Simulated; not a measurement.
# C₂H₅NO: single points with varied inputs

Aim: run C₂H₅NO under a spread of inputs, and see what each costs and gives.

The runs use an electronic-structure code, Gaussian basis; the settings change from run to run.

## (1) The molecule

An earlier PBE0-D4 in a triple-zeta def2 set relaxation fixed the geometry.

SMILES `C/C=N/O`, 9 atoms, charge 0, spin multiplicity 1.

Atoms are counted from 1 here; the program's logs count them from 0.

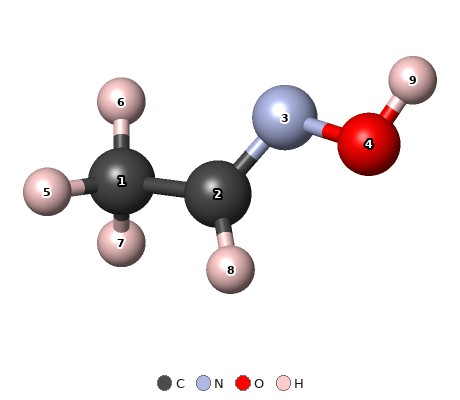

The geometry (carbon dark grey, nitrogen light blue, oxygen red, hydrogen pink); atoms are numbered from 1 in the order of the file.

Geometry (Å):

```
atom    x (Å)    y (Å)    z (Å)
  C1  -0.9992   0.5880   0.6882
  C2  -0.1590  -0.2196  -0.2306
  N3   1.1018  -0.1227  -0.1881
  O4   1.7128  -0.9498  -1.1166
  H5  -1.6198  -0.0604   1.3139
  H6  -0.3735   1.2076   1.3300
  H7  -1.6789   1.2327   0.1232
  H8  -0.6319  -0.8982  -0.9440
  H9   2.6476  -0.7775  -0.9761
```

## (2) BLYP/6-31G

Options: atoms shaken by 0.03 Å, D3(BJ) dispersion, the search for lower states set to light.

Input file in.yaml:

```yaml
crystal:
  periodic: [false, false, false]
  atoms:
    - {symbol: C, position_ang: [-0.943076, 0.549641, 0.673806]}
    - {symbol: C, position_ang: [-0.134862, -0.239834, -0.188890]}
    - {symbol: N, position_ang: [1.103775, -0.062976, -0.209994]}
    - {symbol: O, position_ang: [1.745084, -0.962280, -1.088975]}
    - {symbol: H, position_ang: [-1.627427, -0.069137, 1.277504]}
    - {symbol: H, position_ang: [-0.340484, 1.141778, 1.286679]}
    - {symbol: H, position_ang: [-1.699043, 1.200152, 0.182400]}
    - {symbol: H, position_ang: [-0.631008, -0.874622, -0.941139]}
    - {symbol: H, position_ang: [2.671221, -0.797219, -0.995883]}
basis:
  gaussian: {orbitals: 6-31G}
hamiltonian: {xc: {name: BLYP}, dispersion: d3bj}
scf: {lower_state_search: light}
```

Command:

```
> dft run in.yaml --threads 4 --pin off --events-out ev --progress --plain --max-ram 10444MiB
```

Output:

```text
Functional definition: BLYP
  name "BLYP"
  cite "Becke, Phys. Rev. A 38, 3098 (1988) doi:10.1103/PhysRevA.38.3098"
  cite "Lee, Yang & Parr, Phys. Rev. B 37, 785 (1988) doi:10.1103/PhysRevB.37.785"
  parameter beta = 0.0042
  parameter a = 0.04918
  parameter b = 0.132
  parameter c = 0.2533
  parameter d = 0.349
  exchange = b88_x(beta = beta)
  correlation = lyp_c(a = a, b = b, c = c, d = d)
624 factors; integrals over basis functions are off by at most 3.1e-4 eV
mean field evaluation 1: about -5679.3132 eV, gradient 5.7e1 eV
mean field evaluation 2: about -5672.5574 eV, gradient 7.8e1 eV
mean field evaluation 4: about -5686.7268 eV, gradient 6.0e0 eV
mean field evaluation 8: about -5686.7948 eV, gradient 9.7e-2 eV
mean field evaluation 16: about -5686.7948 eV, gradient 2.5e-5 eV
mean field -5686.79481659 eV, -208.9858548617 hartree, gradient 2.5e-5 eV, S^2 0.000000; 0 other end points of the search recorded, 0 dependent functions left out
reference -5686.79505700 eV, -208.9858636967 hartree; 16, 16 occupied and 30, 30 virtual orbitals, 624 factors
Total energy: -5687.06780274 eV, -208.9958869176 hartree
```

Run time: 0.3 s. Hardware: 4 threads of Intel Xeon Platinum 8488C, shared host.

## (3) r2SCAN/ANO-RCC-VTZP

Set apart from the defaults: D4 dispersion.

Input file in.yaml:

```yaml
crystal:
  periodic: [false, false, false]
  atoms:
    - {symbol: C, position_ang: [-0.999188, 0.587952, 0.688205]}
    - {symbol: C, position_ang: [-0.159000, -0.219600, -0.230558]}
    - {symbol: N, position_ang: [1.101830, -0.122670, -0.188056]}
    - {symbol: O, position_ang: [1.712832, -0.949800, -1.116605]}
    - {symbol: H, position_ang: [-1.619771, -0.060410, 1.313900]}
    - {symbol: H, position_ang: [-0.373488, 1.207592, 1.330033]}
    - {symbol: H, position_ang: [-1.678922, 1.232700, 0.123179]}
    - {symbol: H, position_ang: [-0.631930, -0.898233, -0.944002]}
    - {symbol: H, position_ang: [2.647648, -0.777530, -0.976094]}
basis:
  gaussian: {orbitals: ANO-RCC-VTZP}
hamiltonian: {xc: {name: r2SCAN}, dispersion: d4}
output: {forces: true}
```

Launched as before.

Output:

```text
Functional definition: r2SCAN
  name "r2SCAN"
  cite "Furness, Kaplan, Ning, Perdew & Sun, J. Phys. Chem. Lett. 11, 8208 (2020) doi:10.1021/acs.jpclett.0c02405"
  cite "Furness, Kaplan, Ning, Perdew & Sun, J. Phys. Chem. Lett. 11, 9248 (2020) doi:10.1021/acs.jpclett.0c03077"
  parent r2scan
  parameter k0 = 0.174
  parameter k1 = 0.065
  parameter a1 = 4.9479
  exchange = r2scan_x(k0 = k0, k1 = k1, a1 = a1)
  correlation = r2scan_c
1162 factors; their error is unknown
mean field evaluation 1: about -5685.4029 eV, gradient 6.1e1 eV
mean field evaluation 2: about -5680.9402 eV, gradient 7.5e1 eV
mean field evaluation 4: about -5693.3104 eV, gradient 6.3e0 eV
mean field evaluation 8: about -5693.3881 eV, gradient 3.1e-1 eV
mean field evaluation 16: about -5693.3513 eV, gradient 1.7e-4 eV
mean field -5693.35128899 eV, -209.2268007781 hartree, gradient 2.4e-5 eV, S^2 0.000000; 0 other end points of the search recorded, 0 dependent functions left out
the calculation of the forces begins
reference -5693.35131120 eV, -209.2268015945 hartree; 16, 16 occupied and 174, 174 virtual orbitals, 1162 factors
Total energy: -5693.38103311 eV, -209.2278938546 hartree
Relativity: scalar
Atom 0 at    -0.999188     0.587952     0.688205 Å, force    -0.015351     0.053235     0.058317 eV/Å
Atom 1 at    -0.159000    -0.219600    -0.230558 Å, force    -0.356849    -0.088088    -0.077987 eV/Å
Atom 2 at     1.101830    -0.122670    -0.188056 Å, force     0.141111     0.435070     0.465733 eV/Å
Atom 3 at     1.712832    -0.949800    -1.116605 Å, force     0.218738    -0.403822    -0.449577 eV/Å
Atom 4 at    -1.619771    -0.060410     1.313900 Å, force     0.006313     0.020800    -0.018073 eV/Å
Atom 5 at    -0.373488     1.207592     1.330033 Å, force    -0.021914    -0.018301    -0.018758 eV/Å
Atom 6 at    -1.678922     1.232700     0.123179 Å, force     0.008060    -0.019344     0.018982 eV/Å
Atom 7 at    -0.631930    -0.898233    -0.944002 Å, force    -0.020441    -0.001855    -0.000849 eV/Å
Atom 8 at     2.647648    -0.777530    -0.976094 Å, force     0.040333     0.022306     0.022211 eV/Å
Dipole moment:    -0.127701     0.039624     0.049368 e Å
```

Wall time 3 s (4 threads of Intel Xeon Platinum 8488C, shared host).

Largest force 0.653 eV/Å, dipole 0.68 D.

## (4) wB97X/cc-pVTZ

This run has high accuracy.

Edit in.yaml of step 3 so:

```diff
@@ -13,4 +13,5 @@
 basis:
-  gaussian: {orbitals: ANO-RCC-VTZP}
-hamiltonian: {xc: {name: r2SCAN}, dispersion: d4}
+  gaussian: {orbitals: cc-pVTZ}
+hamiltonian: {xc: {name: wB97X}}
+accuracy: high
 output: {forces: true}
```

Same command.

Output:

```text
Functional definition: wB97X
  name "wB97X"
  cite "Chai & Head-Gordon, J. Chem. Phys. 128, 084106 (2008) doi:10.1063/1.2834918"
  cite "Becke, J. Chem. Phys. 107, 8554 (1997) doi:10.1063/1.475007"
  parameter omega = 0.3/bohr
  parameter cx = 0.157706
  parameter cx1 = 0.726479
  parameter cx2 = 1.04760
  parameter cx3 = -5.70635
  parameter cx4 = 13.2794
  parameter css1 = -4.33879
  parameter css2 = 18.2308
  parameter css3 = -31.7430
  parameter css4 = 17.2901
  parameter cos1 = 2.37031
  parameter cos2 = -11.3995
  parameter cos3 = 6.58405
  parameter cos4 = -3.78132
  # The coefficients of nought are those of the uniform gas.
  exchange = spin_sum(e_x_unif_sr(omega)*poly(b97_u_x, 1 - cx, cx1, cx2, cx3, cx4)) + cx*exact_x_sr(omega)
      + exact_x_lr(omega)
  correlation = spin_sum(e_c_pw_same_spin*poly(b97_u_same, 1, css1, css2, css3, css4))
      + integral(e_c_pw_opposite_spin*poly(b97_u_opposite, 1, cos1, cos2, cos3, cos4))
3448 factors; integrals over basis functions are off by at most 8.6e-9 eV
378 factors; integrals over basis functions are off by at most 2.2e-9 eV
mean field evaluation 1: about -5688.3181 eV, gradient 4.0e1 eV
mean field evaluation 2: about -5689.9725 eV, gradient 3.0e1 eV
mean field evaluation 4: about -5691.4353 eV, gradient 1.9e0 eV
mean field evaluation 8: about -5691.4444 eV, gradient 9.1e-2 eV
mean field evaluation 16: about -5691.4444 eV, gradient 5.6e-5 eV
mean field -5691.44437848 eV, -209.1567231095 hartree, gradient 4.2e-8 eV, S^2 0.000000; 0 other end points of the search recorded, 0 dependent functions left out
the calculation of the forces begins
reference -5691.44437537 eV, -209.1567229954 hartree; 16, 16 occupied and 174, 174 virtual orbitals, 3448 factors
Total energy: -5691.44437537 eV, -209.1567229954 hartree
Atom 0 at    -0.999188     0.587952     0.688205 Å, force    -0.189302     0.118320     0.137634 eV/Å
Atom 1 at    -0.159000    -0.219600    -0.230558 Å, force     0.133134    -0.113279    -0.129742 eV/Å
Atom 2 at     1.101830    -0.122670    -0.188056 Å, force    -0.123189     0.048626     0.059269 eV/Å
Atom 3 at     1.712832    -0.949800    -1.116605 Å, force     0.159653    -0.021865    -0.031895 eV/Å
Atom 4 at    -1.619771    -0.060410     1.313900 Å, force     0.055475     0.047799    -0.043381 eV/Å
Atom 5 at    -0.373488     1.207592     1.330033 Å, force    -0.029662    -0.037355    -0.039061 eV/Å
Atom 6 at    -1.678922     1.232700     0.123179 Å, force     0.059604    -0.044303     0.041512 eV/Å
Atom 7 at    -0.631930    -0.898233    -0.944002 Å, force     0.062047     0.040073     0.040584 eV/Å
Atom 8 at     2.647648    -0.777530    -0.976094 Å, force    -0.127760    -0.038017    -0.034921 eV/Å
Dipole moment:    -0.131115     0.035925     0.045519 e Å
```

It took 12 s on 4 threads of Intel Xeon Platinum 8488C, shared host; peak memory 1.2 GiB.

Largest force 0.262 eV/Å, dipole 0.69 D.

## (5) BLYP/aug-cc-pVDZ

This run has density fitting with cc-pVTZ-jkfit, D4 dispersion.

Edit in.yaml of step 4 so:

```diff
@@ -13,5 +13,3 @@
 basis:
-  gaussian: {orbitals: cc-pVTZ}
-hamiltonian: {xc: {name: wB97X}}
-accuracy: high
-output: {forces: true}
+  gaussian: {orbitals: aug-cc-pVDZ, fitting: {mean_field: cc-pVTZ-jkfit}}
+hamiltonian: {xc: {name: BLYP}, dispersion: d4}
```

Launched as before.

Output:

```text
Functional definition: BLYP
  name "BLYP"
  cite "Becke, Phys. Rev. A 38, 3098 (1988) doi:10.1103/PhysRevA.38.3098"
  cite "Lee, Yang & Parr, Phys. Rev. B 37, 785 (1988) doi:10.1103/PhysRevB.37.785"
  parameter beta = 0.0042
  parameter a = 0.04918
  parameter b = 0.132
  parameter c = 0.2533
  parameter d = 0.349
  exchange = b88_x(beta = beta)
  correlation = lyp_c(a = a, b = b, c = c, d = d)
466 factors; integrals over basis functions are off by at most 2.2e-1 eV
mean field evaluation 1: about -5677.7520 eV, gradient 7.1e1 eV
mean field evaluation 2: about -5657.7749 eV, gradient 1.1e2 eV
mean field evaluation 4: about -5689.8030 eV, gradient 7.6e0 eV
mean field evaluation 8: about -5689.9221 eV, gradient 1.4e-1 eV
mean field -5689.92645716 eV, -209.1009405298 hartree, gradient 4.8e-5 eV, S^2 0.000000; 0 other end points of the search recorded, 0 dependent functions left out
reference -5689.92687726 eV, -209.1009559685 hartree; 16, 16 occupied and 121, 121 virtual orbitals, 466 factors
Total energy: -5690.19810927 eV, -209.1109235610 hartree
```

It took 0.65 s on 4 threads of Intel Xeon Platinum 8488C, shared host.

## (6) LC-wPBE/cc-pVTZ-DK

This run has atoms shaken by 0.03 Å, high accuracy.

Input file in.yaml:

```yaml
crystal:
  periodic: [false, false, false]
  atoms:
    - {symbol: C, position_ang: [-1.004326, 0.603832, 0.695801]}
    - {symbol: C, position_ang: [-0.182901, -0.223212, -0.199047]}
    - {symbol: N, position_ang: [1.077577, -0.127278, -0.233062]}
    - {symbol: O, position_ang: [1.640464, -0.931751, -1.088865]}
    - {symbol: H, position_ang: [-1.668302, -0.064930, 1.305277]}
    - {symbol: H, position_ang: [-0.390999, 1.166763, 1.341792]}
    - {symbol: H, position_ang: [-1.675052, 1.287281, 0.108019]}
    - {symbol: H, position_ang: [-0.689517, -0.915413, -0.946840]}
    - {symbol: H, position_ang: [2.585038, -0.818589, -0.934062]}
basis:
  gaussian: {orbitals: cc-pVTZ-DK}
hamiltonian: {xc: {name: LC-wPBE}}
accuracy: high
```

Launched as before.

Output:

```text
Functional definition: LC-wPBE
  name "LC-wPBE"
  cite "Vydrov & Scuseria, J. Chem. Phys. 125, 234109 (2006) doi:10.1063/1.2409292"
  cite "Heyd & Scuseria, J. Chem. Phys. 120, 7274 (2004) doi:10.1063/1.1668634"
  cite "Ernzerhof & Perdew, J. Chem. Phys. 109, 3313 (1998) doi:10.1063/1.476928"
  cite "Perdew, Burke & Ernzerhof, Phys. Rev. Lett. 77, 3865 (1996) doi:10.1103/PhysRevLett.77.3865"
  parent pbe
  parameter omega = 0.4/bohr
  exchange = pbe_x_sr(omega) + exact_x_lr(omega)
  correlation = pbe_c
3437 factors; integrals over basis functions are off by at most 1.6e-8 eV
582 factors; integrals over basis functions are off by at most 2.0e-9 eV
mean field evaluation 1: about -5689.1084 eV, gradient 4.1e1 eV
mean field evaluation 2: about -5690.9359 eV, gradient 2.9e1 eV
mean field evaluation 4: about -5692.2683 eV, gradient 2.0e0 eV
mean field evaluation 8: about -5692.2764 eV, gradient 1.3e-1 eV
mean field evaluation 16: about -5692.2764 eV, gradient 8.7e-5 eV
mean field -5692.27643291 eV, -209.1873005458 hartree, gradient 1.5e-8 eV, S^2 0.000000; 0 other end points of the search recorded, 0 dependent functions left out
reference -5692.27643291 eV, -209.1873005458 hartree; 16, 16 occupied and 174, 174 virtual orbitals, 3437 factors
Total energy: -5692.27643291 eV, -209.1873005458 hartree
Relativity: scalar
```

Run time: 4.3 s. Hardware: 4 threads of Intel Xeon Platinum 8488C, shared host; peak memory 0.97 GiB.

## (7) B3LYP/aug-pcseg-2

Set apart from the defaults: atoms shaken by 0.08 Å.

Input file in.yaml:

```yaml
crystal:
  periodic: [false, false, false]
  atoms:
    - {symbol: C, position_ang: [-0.929527, 0.634582, 0.588586]}
    - {symbol: C, position_ang: [-0.051717, -0.162574, -0.347599]}
    - {symbol: N, position_ang: [0.887718, -0.147306, -0.264559]}
    - {symbol: O, position_ang: [1.880812, -0.955810, -1.091562]}
    - {symbol: H, position_ang: [-1.530884, -0.122202, 1.271370]}
    - {symbol: H, position_ang: [-0.412686, 1.159978, 1.358917]}
    - {symbol: H, position_ang: [-1.720291, 1.184257, 0.130303]}
    - {symbol: H, position_ang: [-0.548936, -0.882445, -0.977504]}
    - {symbol: H, position_ang: [2.616870, -0.752060, -0.937329]}
basis:
  gaussian: {orbitals: aug-pcseg-2}
hamiltonian: {xc: {name: B3LYP}}
```

Launched as before.

Output:

```text
Functional definition: B3LYP
  name "B3LYP"
  cite "Stephens, Devlin, Chabalowski & Frisch, J. Phys. Chem. 98, 11623 (1994) doi:10.1021/j100096a001"
  cite "Becke, Phys. Rev. A 38, 3098 (1988) doi:10.1103/PhysRevA.38.3098"
  cite "Lee, Yang & Parr, Phys. Rev. B 37, 785 (1988) doi:10.1103/PhysRevB.37.785"
  cite "Vosko, Wilk & Nusair, Can. J. Phys. 58, 1200 (1980) doi:10.1139/p80-159"
  parameter a0 = 0.2
  parameter ax = 0.72
  parameter ac = 0.81
  exchange = (1 - a0 - ax)*slater_x + ax*b88_x + a0*exact_x
  correlation = (1 - ac)*vwn_rpa_c + ac*lyp_c
1092 factors; their error is unknown
mean field evaluation 1: about -5671.3097 eV, gradient 8.1e1 eV
mean field evaluation 2: about -5656.8456 eV, gradient 1.1e2 eV
mean field evaluation 4: about -5684.0127 eV, gradient 1.0e1 eV
mean field evaluation 8: about -5684.2061 eV, gradient 2.3e-1 eV
mean field evaluation 16: about -5684.1898 eV, gradient 1.7e-4 eV
mean field -5684.18978029 eV, -208.8901215434 hartree, gradient 1.8e-5 eV, S^2 0.000000; 0 other end points of the search recorded, 0 dependent functions left out
reference -5684.19007954 eV, -208.8901325407 hartree; 16, 16 occupied and 283, 283 virtual orbitals, 1092 factors
Total energy: -5684.19007954 eV, -208.8901325407 hartree
```

Run time: 1.9 s. Hardware: 4 threads of Intel Xeon Platinum 8488C, shared host; peak memory 0.55 GiB.

## (8) RPBE/def2-SVPD

This run has multiplicity 3.

Input file in.yaml:

```yaml
crystal:
  periodic: [false, false, false]
  atoms:
    - {symbol: C, position_ang: [-0.999188, 0.587952, 0.688205]}
    - {symbol: C, position_ang: [-0.159000, -0.219600, -0.230558]}
    - {symbol: N, position_ang: [1.101830, -0.122670, -0.188056]}
    - {symbol: O, position_ang: [1.712832, -0.949800, -1.116605]}
    - {symbol: H, position_ang: [-1.619771, -0.060410, 1.313900]}
    - {symbol: H, position_ang: [-0.373488, 1.207592, 1.330033]}
    - {symbol: H, position_ang: [-1.678922, 1.232700, 0.123179]}
    - {symbol: H, position_ang: [-0.631930, -0.898233, -0.944002]}
    - {symbol: H, position_ang: [2.647648, -0.777530, -0.976094]}
basis:
  gaussian: {orbitals: def2-SVPD}
magnetization: {spin_polarized: true, initial_magnetization: 2}
hamiltonian: {xc: {name: RPBE}}
```

The command is unchanged.

Output:

```text
Functional definition: RPBE
  name "RPBE"
  cite "Hammer, Hansen & Nørskov, Phys. Rev. B 59, 7413 (1999) doi:10.1103/PhysRevB.59.7413"
  cite "Perdew, Burke & Ernzerhof, Phys. Rev. Lett. 77, 3865 (1996) doi:10.1103/PhysRevLett.77.3865"
  parameter kappa = 0.804
  parameter beta = 0.06672455060314922
  exchange = rpbe_x(kappa = kappa, mu = beta*pi^2/3)
  correlation = pbe_c(beta = beta)
1018 factors; their error is unknown
mean field evaluation 1: about -5674.9431 eV, gradient 4.0e1 eV
mean field evaluation 2: about -5649.0298 eV, gradient 7.4e1 eV
mean field evaluation 4: about -5682.7621 eV, gradient 7.5e0 eV
mean field evaluation 8: about -5683.0071 eV, gradient 1.8e-1 eV
mean field evaluation 16: about -5682.9494 eV, gradient 1.4e-3 eV
mean field evaluation 32: about -5680.8758 eV, gradient 3.5e0 eV
mean field -5682.94935145 eV, -208.8445366244 hartree, gradient 1.6e-5 eV, S^2 2.006057; 5 other end points of the search recorded, 0 dependent functions left out
reference -5682.94939760 eV, -208.8445383205 hartree; 17, 15 occupied and 106, 108 virtual orbitals, 1018 factors
Total energy: -5682.94939760 eV, -208.8445383205 hartree
```

Run time: 1.6 s. Hardware: 4 threads of Intel Xeon Platinum 8488C, shared host.

⟨S²⟩ 2.006.

## (9) wB97M-V/6-31++G**

Options: a grid of angular degree 47, the search for lower states set to full.

Edit in.yaml of step 8 so:

```diff
@@ -13,4 +13,5 @@
 basis:
-  gaussian: {orbitals: def2-SVPD}
-magnetization: {spin_polarized: true, initial_magnetization: 2}
-hamiltonian: {xc: {name: RPBE}}
+  gaussian: {orbitals: "6-31++G**", final_grid: {core_spheres: 20, valence_spheres: 16, degree: 47}}
+hamiltonian: {xc: {name: wB97M-V}}
+scf: {lower_state_search: full}
+output: {forces: true}
```

Same command.

Output:

```text
Functional definition: wB97M-V
  name "wB97M-V"
  cite "Mardirossian & Head-Gordon, J. Chem. Phys. 144, 214110 (2016) doi:10.1063/1.4952647"
  cite "Becke, J. Chem. Phys. 107, 8554 (1997) doi:10.1063/1.475007"
  cite "Vydrov & Van Voorhis, J. Chem. Phys. 133, 244103 (2010) doi:10.1063/1.3521275"
  # Of w^i u^j: cxij and so on, Table III.
  parameter omega = 0.3/bohr
  parameter cx = 0.15
  parameter cx01 = 1.007
  parameter cx10 = 0.259
  parameter css00 = 0.443
  parameter css04 = -1.437
  parameter css10 = -4.535
  parameter css20 = -3.390
  parameter css43 = 4.278
  parameter cos00 = 1.000
  parameter cos10 = 1.358
  parameter cos20 = 2.924
  parameter cos21 = -8.812
  parameter cos60 = -1.390
  parameter cos61 = 9.142
  parameter b = 6.0
  parameter c = 0.01
  gx(w, u) = 1 - cx + cx01*u + cx10*w
  gss(w, u) = css00 + css04*u^4 + css10*w + css20*w^2 + css43*w^4*u^3
  gos(w, u) = cos00 + cos10*w + (cos20 + cos21*u)*w^2 + (cos60 + cos61*u)*w^6
  exchange = spin_sum(e_x_unif_sr(omega)*gx(b97_w, b97_u_x)) + cx*exact_x_sr(omega) + exact_x_lr(omega)
  correlation = spin_sum(e_c_pw_mod_same_spin*gss(b97_w, b97_u_same))
      + integral(e_c_pw_mod_opposite_spin*gos(b97_w_opposite, b97_u_opposite)) + vv10(b, c)
963 factors; integrals over basis functions are off by at most 1.3e-3 eV
256 factors; integrals over basis functions are off by at most 1.7e-5 eV
mean field evaluation 1: about -5684.8264 eV, gradient 4.3e1 eV
mean field evaluation 2: about -5684.8280 eV, gradient 4.3e1 eV
mean field evaluation 4: about -5688.9364 eV, gradient 4.4e0 eV
mean field evaluation 8: about -5688.9742 eV, gradient 2.2e-1 eV
mean field evaluation 16: about -5688.9745 eV, gradient 1.3e-4 eV
mean field -5688.97445798 eV, -209.0659552053 hartree, gradient 2.7e-5 eV, S^2 0.000000; 0 other end points of the search recorded, 0 dependent functions left out
the calculation of the forces begins
reference -5688.97454965 eV, -209.0659585741 hartree; 16, 16 occupied and 90, 90 virtual orbitals, 963 factors
Total energy: -5688.97454965 eV, -209.0659585741 hartree
Atom 0 at    -0.999188     0.587952     0.688205 Å, force    -0.218866     0.151228     0.174842 eV/Å
Atom 1 at    -0.159000    -0.219600    -0.230558 Å, force    -0.301273    -0.208901    -0.211944 eV/Å
Atom 2 at     1.101830    -0.122670    -0.188056 Å, force     0.263306     0.381429     0.401402 eV/Å
Atom 3 at     1.712832    -0.949800    -1.116605 Å, force     0.036477    -0.317639    -0.346922 eV/Å
Atom 4 at    -1.619771    -0.060410     1.313900 Å, force    -0.006403    -0.025821     0.029243 eV/Å
Atom 5 at    -0.373488     1.207592     1.330033 Å, force     0.034618     0.042120     0.044056 eV/Å
Atom 6 at    -1.678922     1.232700     0.123179 Å, force    -0.009081     0.030903    -0.022905 eV/Å
Atom 7 at    -0.631930    -0.898233    -0.944002 Å, force     0.010801    -0.046474    -0.050857 eV/Å
Atom 8 at     2.647648    -0.777530    -0.976094 Å, force     0.190421    -0.006845    -0.016916 eV/Å
Dipole moment:    -0.145477     0.048488     0.059874 e Å
```

It took 1.9 s on 4 threads of Intel Xeon Platinum 8488C, shared host.

Largest force 0.613 eV/Å, dipole 0.79 D.

## (10) All runs side by side

```
              level  charge  multiplicity  geometry  functions  energy (eV)    time
         BLYP/6-31G       0             1    shaken         46    -5687.068   0.3 s
r2SCAN/ANO-RCC-VTZP       0             1   relaxed        190    -5693.381     3 s
      wB97X/cc-pVTZ       0             1   relaxed        190    -5691.444    12 s
   BLYP/aug-cc-pVDZ       0             1   relaxed        137    -5690.198  0.65 s
 LC-wPBE/cc-pVTZ-DK       0             1    shaken        190    -5692.276   4.3 s
  B3LYP/aug-pcseg-2       0             1    shaken        299    -5684.190   1.9 s
     RPBE/def2-SVPD       0             3   relaxed        123    -5682.949   1.6 s
  wB97M-V/6-31++G**       0             1   relaxed        106    -5688.975   1.9 s
```

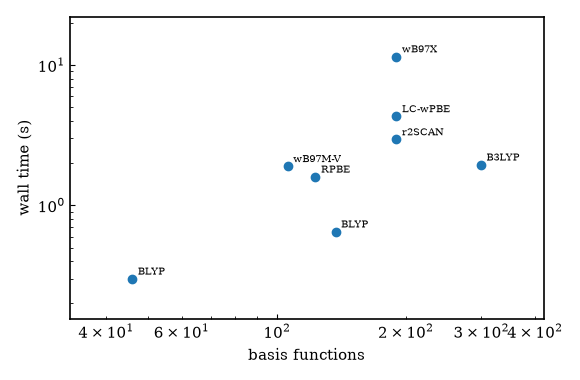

Wall time against the number of basis functions (shared host).

## (11) Summary of results

| quantity | value |
| --- | --- |
| runs | 8 |
| quickest | BLYP/6-31G, 0.3 s |
| slowest | wB97X/cc-pVTZ, 12 s |
| spread of total energies, same state and geometry | 4.4 eV |
| dipole, same state and geometry | 0.68 to 0.79 D |

In words: Run time spans a factor of 38, from BLYP/6-31G to wB97X/cc-pVTZ. The jobs differ in tasks and options as well as level. Total energies at one charge and spin differ by 4 eV between levels, so only differences within one level mean anything. At the PBE0-D4/def2-TZVP geometry and in the same state, runs without warnings or point charges leave forces up to 0.65 eV/Å (r2SCAN/ANO-RCC-VTZP). At that geometry and state the dipole changes by 15 % between the lowest and highest value.
